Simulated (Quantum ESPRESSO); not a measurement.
# Magnetic state of InNi2SbO6 from several starts

Does InNi2SbO6 prefer parallel or opposed moments?

Program: Quantum ESPRESSO 7.5. Level of theory: PBE with U = 6 eV on Ni d (ortho-atomic projectors); plane waves with GBRV 1.5 PBE potentials, no spin-orbit coupling. Results are calculated unless marked as measured.

The experiments to compare with:

For Ni2InSbO6, corundum-related ordered chiral polar structure (bulk crystal), “Field-induced magnetic structures in the chiral polar antiferromagnet Ni2InSbO6” (2023, arxiv:2307.09082) quotes earlier work: moment (ordered Ni2+ moment in the helical phase) 1.89 μB [Literature value from earlier neutron diffraction; long-wavelength helical order …].

### Step 1. The starting structure

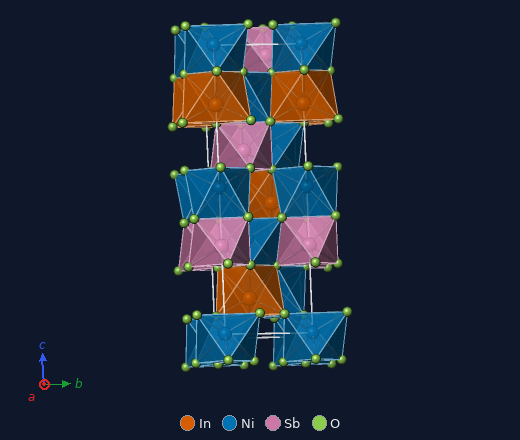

The starting structure, seen slightly off an axis (indium orange, nickel blue, antimony pink, oxygen green). This picture shows the conventional cell, with its axes. Some periodic images of atoms are drawn too.

The cell comes from Materials Project 2023-11-01, a database of computed structures, and need not be the stable phase.

### Step 2. Run 1, typed as ferro ++

The signs are those of the starting moments on the seeded atoms, the atoms that are given a moment.

pw.in reads:

```
&CONTROL
  calculation = 'scf'
  prefix = 'pwscf'
  outdir = './tmp'
  pseudo_dir = './pseudo'
  disk_io = 'nowf'
  tprnfor = .true.
  tstress = .true.
/
&SYSTEM
  ibrav = 0
  celldm(1) = 8
  nat = 10
  ntyp = 4
  ecutwfc = 40
  ecutrho = 280
  nbnd = 66
  occupations = 'smearing'
  smearing = 'fd'
  degauss = 0.00734986
  nspin = 2
  starting_magnetization(1) = 0
  starting_magnetization(2) = 0.1111
  starting_magnetization(3) = 0
  starting_magnetization(4) = 0
/
&ELECTRONS
  conv_thr = 2d-08
  electron_maxstep = 150
  mixing_beta = 0.3
/
ATOMIC_SPECIES
In    114.8180 in_pbe_v1.4.uspp.F.UPF
Ni     58.6934 ni_pbe_v1.4.uspp.F.UPF
Sb    121.7600 sb_pbe_v1.4.uspp.F.UPF
O      15.9990 o_pbe_v1.2.uspp.F.UPF
CELL_PARAMETERS alat
   0.6243546544384    0.3604713278128    1.1212377622045
  -0.6243546544384    0.3604713278128    1.1212377622045
   0.0000000000000   -0.7209426556257    1.1212377622045
ATOMIC_POSITIONS crystal
In      0.2056830000    0.2056830000    0.2056830000
Ni      0.9983680000    0.9983680000    0.9983680000
Ni      0.4931743300    0.4931743300    0.4931743300
Sb      0.6959510000    0.6959510000    0.6959510000
O       0.7864580000    0.0838620000    0.4128670000
O       0.0838620000    0.4128670000    0.7864580000
O       0.4128670000    0.7864580000    0.0838620000
O       0.3021400000    0.8828500000    0.6150450000
O       0.8828500000    0.6150450000    0.3021400000
O       0.6150450000    0.3021400000    0.8828500000
K_POINTS automatic
6 6 6 0 0 0
HUBBARD {ortho-atomic}
U Ni-3d 6.0000
```

Command:

```sh
$ OMP_NUM_THREADS=1 mpirun -n 4 pw.x -nk 4 -in pw.in > pw.out
```

What it wrote:

```text
Program PWSCF v.7.5 starts

     Message from routine setup:
     using ibrav=0 with symmetry is DISCOURAGED, use correct ibrav instead

     K-points division:     npool     =       4
     Subspace diagonalization in iterative solution of the eigenvalue problem:

     G-vector sticks info
     --------------------
     sticks:   dense  smooth     PW     G-vecs:    dense   smooth      PW
     Sum        2109    1197    359                61349    26491    4387

     Using Slab Decomposition

     bravais-lattice index     =            0
     lattice parameter (alat)  =       8.0000  a.u.
     unit-cell volume          =     775.2129 (a.u.)^3
     number of atoms/cell      =           10
     number of atomic types    =            4
     number of electrons       =       100.00
     number of Kohn-Sham states=           66
     kinetic-energy cutoff     =      40.0000  Ry
     charge density cutoff     =     280.0000  Ry
     scf convergence threshold =      2.0E-08
     mixing beta               =       0.3000
     number of iterations used =            8  plain     mixing
     Exchange-correlation= SLA  PW   PBE  PBE
                           (   1   4   3   4   0   0   0)
     Hubbard projectors: ortho-atomic
     Hubbard parameters of DFT+U (Dudarev formulation) in eV:
     U(Ni-3d) =  6.0000

     Internal variables: lda_plus_u =T, lda_plus_u_kind = 0

     Internal variables: orbital_resolved =F, hub_pot_fix =F, apply_U = F

     celldm(1)=   8.000000  celldm(2)=   0.000000  celldm(3)=   0.000000
     celldm(4)=   0.000000  celldm(5)=   0.000000  celldm(6)=   0.000000

     crystal axes: (cart. coord. in units of alat)
               a(1) = (   0.624355   0.360471   1.121238 )
               a(2) = (  -0.624355   0.360471   1.121238 )
               a(3) = (   0.000000  -0.720943   1.121238 )

     reciprocal axes: (cart. coord. in units 2 pi/alat)
               b(1) = (  0.800827  0.462358  0.297290 )
               b(2) = ( -0.800827  0.462358  0.297290 )
               b(3) = (  0.000000 -0.924715  0.297290 )

     PseudoPot. # 1 for In read from file:
     in_pbe_v1.4.uspp.F.UPF
     Pseudo is Ultrasoft + core correction, Zval = 13.0
     Generated by new atomic code, or converted to UPF format
     Using radial grid of  889 points,  6 beta functions with:
                l(1) =   0
                l(2) =   0
                l(3) =   1
                l(4) =   1
                l(5) =   2
                l(6) =   2
     Q(r) pseudized with  6 coefficients,  rinner =    1.400   1.400   1.400
                                                       1.400   1.400

     PseudoPot. # 2 for Ni read from file:
     ni_pbe_v1.4.uspp.F.UPF
     Pseudo is Ultrasoft + core correction, Zval = 18.0
     Generated by new atomic code, or converted to UPF format
     Using radial grid of  865 points,  6 beta functions with:
                l(1) =   0
                l(2) =   0
                l(3) =   1
                l(4) =   1
                l(5) =   2
                l(6) =   2
     Q(r) pseudized with 10 coefficients,  rinner =    0.980   0.980   0.980
                                                       0.980   0.980

     PseudoPot. # 3 for Sb read from file:
     sb_pbe_v1.4.uspp.F.UPF
     Pseudo is Ultrasoft + core correction, Zval = 15.0
     Generated by new atomic code, or converted to UPF format
     Using radial grid of  891 points,  6 beta functions with:
                l(1) =   0
                l(2) =   0
                l(3) =   1
                l(4) =   1
                l(5) =   2
                l(6) =   2
     Q(r) pseudized with  8 coefficients,  rinner =    1.350   1.350   1.350
                                                       1.350   1.350

     PseudoPot. # 4 for O  read from file:
     o_pbe_v1.2.uspp.F.UPF
     Pseudo is Ultrasoft + core correction, Zval =  6.0
     Generated by new atomic code, or converted to UPF format
     Using radial grid of  737 points,  5 beta functions with:
                l(1) =   0
                l(2) =   0
                l(3) =   1
                l(4) =   1
                l(5) =   2
     Q(r) pseudized with  8 coefficients,  rinner =    0.900   0.900   0.900
                                                       0.900   0.900

     atomic species   valence    mass     pseudopotential
     In               13.00   114.81800     In( 1.00)
     Ni               18.00    58.69340     Ni( 1.00)
     Sb               15.00   121.76000     Sb( 1.00)
     O                 6.00    15.99900     O ( 1.00)

     Starting magnetic structure
     atomic species   magnetization
     In              0.000
     Ni              0.111
     Sb              0.000
     O               0.000

      3 Sym. Ops. (no inversion) found

   Cartesian axes

     site n.     atom                  positions (alat units)
         1        In     tau(   1) = (  -0.0000000  -0.0000000   0.6918586  )
         2        Ni     tau(   2) = (  -0.0000000  -0.0000000   3.3582237  )
         3        Ni     tau(   3) = (  -0.0000000  -0.0000000   1.6588970  )
         4        Sb     tau(   4) = (   0.0000000  -0.0000000   2.3409796  )
         5        O      tau(   5) = (   0.4386691   0.0160720   1.4387577  )
         6        O      tau(   6) = (  -0.2054158  -0.3879346   1.4387577  )
         7        O      tau(   7) = (  -0.2332533   0.3718626   1.4387577  )
         8        O      tau(   8) = (  -0.3625690  -0.0162573   2.0182672  )
         9        O      tau(   9) = (   0.1672053   0.3221226   2.0182672  )
        10        O      tau(  10) = (   0.1953637  -0.3058653   2.0182672  )

     number of k points=    40  Fermi-Dirac smearing, width (Ry)=  0.0073
                       cart. coord. in units 2pi/alat
        k(    1) = (   0.0000000   0.0000000   0.0000000), wk =   0.0046296
        k(    2) = (   0.0000000  -0.1541192   0.0495484), wk =   0.0277778
        k(    3) = (   0.0000000  -0.3082384   0.0990968), wk =   0.0277778
        k(    4) = (   0.0000000   0.4623576  -0.1486452), wk =   0.0138889
        k(    5) = (  -0.1334711  -0.0770596   0.0990968), wk =   0.0277778
        [... 35 further k-points ...]

     Dense  grid:    61349 G-vectors     FFT dimensions: (  60,  60,  60)

     Smooth grid:    26491 G-vectors     FFT dimensions: (  45,  45,  45)

     Check: negative core charge=   -0.000007
     Generating pointlists ...
     new r_m :   0.2073 (alat units)  1.6584 (a.u.) for type    1
     new r_m :   0.1999 (alat units)  1.5992 (a.u.) for type    2
     new r_m :   0.1953 (alat units)  1.5627 (a.u.) for type    3
     new r_m :   0.1953 (alat units)  1.5627 (a.u.) for type    4

     Initial potential from superposition of free atoms

     starting charge      93.5000, renormalised to     100.0000

     STARTING HUBBARD OCCUPATIONS:

     =================== HUBBARD OCCUPATIONS ===================
     ------------------------ ATOM    2 ------------------------
     Tr[ns(  2)] (up, down, total) =   5.00000  3.00000  8.00000
     Atomic magnetic moment for atom   2 =   2.00000
     [... lines left out ...]
     ------------------------ ATOM    3 ------------------------
     Tr[ns(  3)] (up, down, total) =   5.00000  3.00000  8.00000
     Atomic magnetic moment for atom   3 =   2.00000
     [... lines left out ...]
     Number of occupied Hubbard levels =   16.0000

     Atomic wfc used for Hubbard projectors are orthogonalized

     Starting wfcs are   68 randomized atomic wfcs

     Self-consistent Calculation

     iteration #  1     ecut=    40.00 Ry     beta= 0.30
     Davidson diagonalization with overlap
     ethr =  1.00E-02,  avg # of iterations =  4.1

     =================== HUBBARD OCCUPATIONS ===================
     ------------------------ ATOM    2 ------------------------
     Tr[ns(  2)] (up, down, total) =   2.65006  0.24772  2.89779
     Atomic magnetic moment for atom   2 =   2.40234
     [... lines left out ...]
     ------------------------ ATOM    3 ------------------------
     Tr[ns(  3)] (up, down, total) =   2.93500  0.27927  3.21427
     Atomic magnetic moment for atom   3 =   2.65573
     [... lines left out ...]
     Number of occupied Hubbard levels =    6.1121

     total energy              =   -1176.36225131 Ry
     estimated scf accuracy    <      64.85859499 Ry

     total magnetization       =     5.69 Bohr mag/cell
     absolute magnetization    =     5.96 Bohr mag/cell

     iteration #  2     ecut=    40.00 Ry     beta= 0.30
     Davidson diagonalization with overlap
     ethr =  1.00E-02,  avg # of iterations =  3.0

     total energy              =   -1196.41231201 Ry
     estimated scf accuracy    <      38.93742593 Ry

     total magnetization       =     0.15 Bohr mag/cell
     absolute magnetization    =     0.40 Bohr mag/cell

     iteration #  3     ecut=    40.00 Ry     beta= 0.30
     Davidson diagonalization with overlap
     ethr =  1.00E-02,  avg # of iterations =  2.0

     total energy              =   -1196.47727504 Ry
     estimated scf accuracy    <       8.78367743 Ry

     total magnetization       =     1.65 Bohr mag/cell
     absolute magnetization    =     1.65 Bohr mag/cell

     [... further iterations left out ...]

     iteration # 22     ecut=    40.00 Ry     beta= 0.30
     Davidson diagonalization with overlap
     ethr =  1.19E-10,  avg # of iterations =  1.4

     total energy              =   -1198.54723558 Ry
     estimated scf accuracy    <       0.00000008 Ry

     total magnetization       =     4.00 Bohr mag/cell
     absolute magnetization    =     4.07 Bohr mag/cell

     iteration # 23     ecut=    40.00 Ry     beta= 0.30
     Davidson diagonalization with overlap
     ethr =  7.59E-11,  avg # of iterations =  1.9

     total energy              =   -1198.54723583 Ry
     estimated scf accuracy    <       0.00000004 Ry

     total magnetization       =     4.00 Bohr mag/cell
     absolute magnetization    =     4.07 Bohr mag/cell

     iteration # 24     ecut=    40.00 Ry     beta= 0.30
     Davidson diagonalization with overlap
     ethr =  4.45E-11,  avg # of iterations =  1.8

     total energy              =   -1198.54723593 Ry
     estimated scf accuracy    <       0.00000002 Ry

     total magnetization       =     4.00 Bohr mag/cell
     absolute magnetization    =     4.07 Bohr mag/cell

     iteration # 25     ecut=    40.00 Ry     beta= 0.30
     Davidson diagonalization with overlap
     ethr =  2.20E-11,  avg # of iterations =  2.0

     Magnetic moment per site  (integrated on atomic sphere of radius R)
     atom   1 (R=0.207)  charge=  9.3123  magn=  0.0003
     atom   2 (R=0.200)  charge= 15.5128  magn=  1.7159
     atom   3 (R=0.200)  charge= 15.4985  magn=  1.7193
     atom   4 (R=0.195)  charge= 10.0946  magn=  0.0008
     atom   5 (R=0.195)  charge=  5.5036  magn=  0.0672
     atom   6 (R=0.195)  charge=  5.5036  magn=  0.0672
     atom   7 (R=0.195)  charge=  5.5036  magn=  0.0672
     atom   8 (R=0.195)  charge=  5.5225  magn=  0.0728
     atom   9 (R=0.195)  charge=  5.5225  magn=  0.0728
     atom  10 (R=0.195)  charge=  5.5225  magn=  0.0728

     End of self-consistent calculation

     =================== HUBBARD OCCUPATIONS ===================
     ------------------------ ATOM    2 ------------------------
     Tr[ns(  2)] (up, down, total) =   4.97916  3.23212  8.21128
     Atomic magnetic moment for atom   2 =   1.74705
     [... lines left out ...]
     ------------------------ ATOM    3 ------------------------
     Tr[ns(  3)] (up, down, total) =   4.97957  3.22321  8.20278
     Atomic magnetic moment for atom   3 =   1.75636
     [... lines left out ...]
     Number of occupied Hubbard levels =   16.4141

     [... lines left out ...]
     the Fermi energy is    10.6345 ev

!    total energy              =   -1198.54723610 Ry
     estimated scf accuracy    <          8.0E-09 Ry
     smearing contrib. (-TS)   =      -0.00001458 Ry
     internal energy E=F+TS    =   -1198.54722152 Ry

     The total energy is F=E-TS. E is the sum of the following terms:
     one-electron contribution =    -672.14007287 Ry
     hartree contribution      =     400.30446564 Ry
     xc contribution           =    -197.23896720 Ry
     ewald contribution        =    -729.59168876 Ry
     Hubbard energy            =       0.11904166 Ry

     total magnetization       =     4.00 Bohr mag/cell
     absolute magnetization    =     4.07 Bohr mag/cell

     convergence has been achieved in  25 iterations

     Forces acting on atoms (cartesian axes, Ry/au):

     atom    1 type  1   force =     0.00000000    0.00000000    0.00230158
     atom    2 type  2   force =     0.00000000   -0.00000000   -0.00238253
     atom    3 type  2   force =    -0.00000000    0.00000000   -0.00540511
     atom    4 type  3   force =     0.00000000    0.00000000    0.00567816
     atom    5 type  4   force =     0.00157237    0.00094552    0.00314654
     atom    6 type  4   force =     0.00003266   -0.00183447    0.00314654
     atom    7 type  4   force =    -0.00160503    0.00088895    0.00314654
     atom    8 type  4   force =    -0.00507387    0.00641627   -0.00321058
     atom    9 type  4   force =     0.00809359    0.00118597   -0.00321058
     atom   10 type  4   force =    -0.00301972   -0.00760224   -0.00321058

     Total force =     0.018544     Total SCF correction =     0.000136

     Computing stress (Cartesian axis) and pressure

          total   stress  (Ry/bohr**3)                   (kbar)     P=        5.00
   0.00003912   0.00000000   0.00000000            5.75        0.00        0.00
  -0.00000000   0.00003912   0.00000000           -0.00        5.75        0.00
   0.00000000   0.00000000   0.00002374            0.00        0.00        3.49

=------------------------------------------------------------------------------=
   JOB DONE.
=------------------------------------------------------------------------------=
```

Wall time 4.4 min (4 MPI ranks of Arm Neoverse V2, shared host); peak memory 1 GiB.

Spin moment in the atom's sphere by atom:

```
atom  spin moment in the atom's sphere (μB)
 In1                                   0.00
 Ni2                                   1.72
 Ni3                                   1.72
 Sb4                                   0.00
  O5                                   0.07
  O6                                   0.07
  O7                                   0.07
  O8                                   0.07
  O9                                   0.07
 O10                                   0.07
```

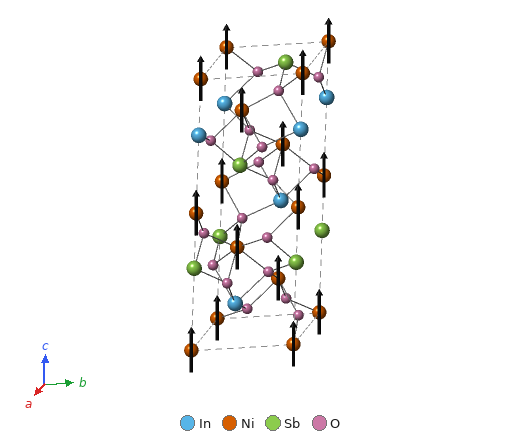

Spin moment in the atom's sphere as arrows, the longest 1.72 μB. Up and down stand for the sign. Arrows give size and sign along the axis of quantisation, drawn up and down the page. Bonds to atoms that aren't drawn are left out. Some periodic images of atoms are drawn too.

This step gave:

* smearing term TS: 1.98e-4 eV
* pressure: 0.5001 GPa
* net moment: 4 μB
* integrated |m|: 4.07 μB
* final state: ferromagnetic

[end of part 1 of 3]

[Logs and program files are shortened in this print: banners, set-up blocks, solver, clock and traceback lines can be left out without a mark of their own.]

[Logs are printed without paths, hosts, clocks, repeated set-up lines and the standing remarks that a program may print on its own settings, such as how far it seeks lower states.]

[Hosts, paths, dates, database ids (printed as entryN), source tags and the programs' standing remarks are cut or masked in the printed files.]

[Where a cell is said to come from a database of computed structures, the database is the Materials Project.]
